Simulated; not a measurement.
The system is CoCu2SnSe4, space group I-42m.

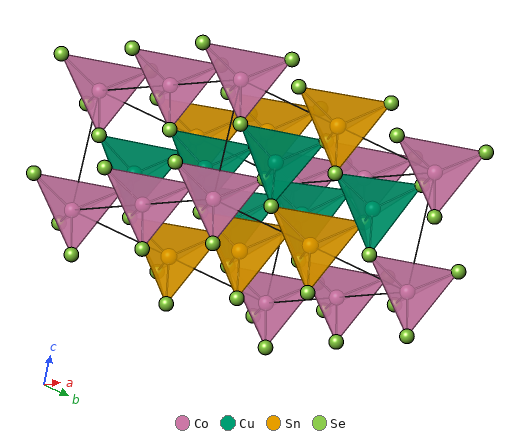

The structure (cobalt pink, copper teal, tin orange, selenium green). Some periodic images of atoms are drawn too.

```
Co Cu Sn Se
1.0
    -5.66760    5.66760   11.31460
     0.00000    0.00000   11.31460
     0.00000    5.66760    0.00000
Co Cu Sn Se
2 4 2 8
Direct
  0.00000 0.00000 0.00000
  0.50000 0.00000 0.00000
  0.00000 0.25000 0.50000
  0.50000 0.25000 0.50000
  0.50000 0.75000 0.50000
  0.00000 0.75000 0.50000
  0.00000 0.50000 0.00000
  0.50000 0.50000 0.00000
  0.76060 0.37020 0.47880
  0.26060 0.37020 0.47880
  0.26060 0.10860 0.00000
  0.76060 0.10860 0.00000
  0.73940 0.89140 0.52120
  0.23940 0.89140 0.52120
  0.73940 0.62980 0.00000
  0.23940 0.62980 0.00000
```

Level of theory: LDA; plane-wave spin-polarised DFT, collinear, default PAW files, self-consistent single point. Settings: cutoff 420 eV, 4×8×8 k-mesh, Fermi-Dirac occupations, smearing width 0.1 eV, search for lower states off, initial order antiferro q=(1/2,1/2,1/2) +-+-+-, supercell matrix ([2, 0, 0], [1, 1, 0], [1, 0, 1]), start orbitals atoms, PAW set soft 2, starting moments on Co and Cu, summing to 0 μB. Functional: LDA. The cell is a database entry; whether it is the phase that this substance takes at low temperature was not checked, so the results belong to this structure alone. The program's own search for lower states was off in the run that this rests on. This state has no gap, for one spin at least.

Q: Predict the site moment.

Opposed moments of equal size cancel, so the cell has no net moment. Symmetry leaves 4 kinds of site among the 16 atoms, and equivalent atoms carry values of equal size. Of the site moment by atom, the largest in size is 1.91 μB, on Co1.

Site moment by atom:

```
atom  site moment (μB)
 Co1              1.91
 Co2             -1.91
 Cu3              0.00
 Cu4              0.00
 Cu5              0.00
 Cu6              0.00
 Sn7              0.00
 Sn8              0.00
 Se9              0.04
Se10             -0.04
Se11             -0.04
Se12              0.04
Se13             -0.04
Se14              0.04
Se15             -0.04
Se16              0.04
```

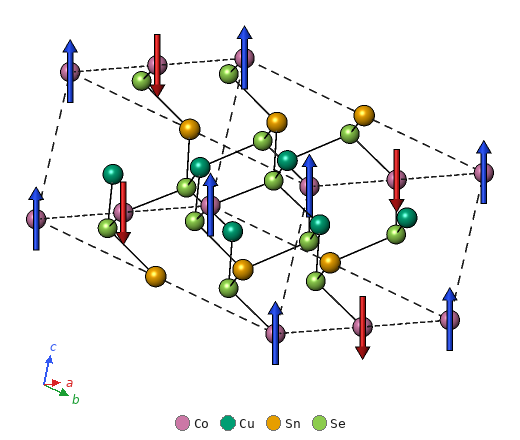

Site moment as arrows, the longest 1.91 μB. Up and down stand for the sign. Arrows give size and sign along the axis of quantisation, drawn up and down the page. The two directions have two colours. Bonds to atoms that aren't drawn are left out.

Run time: 2.9 min on 4 threads of Arm Neoverse V2, shared host (SCF, LDA, spin-polarised, CoCu2SnSe4, 16 atoms, k-mesh 4×8×8, cutoff 420 eV).

[Logs and program files are shortened in this print: banners, set-up blocks, solver, clock and traceback lines can be left out without a mark of their own.]

[Logs are printed without paths, hosts, clocks, repeated set-up lines and the standing remarks that a program may print on its own settings, such as how far it seeks lower states.]

[Hosts, paths, dates, database ids (printed as entryN), source tags and the programs' standing remarks are cut or masked in the printed files.]

[Where a cell is said to come from a database of computed structures, the database is the Materials Project.]
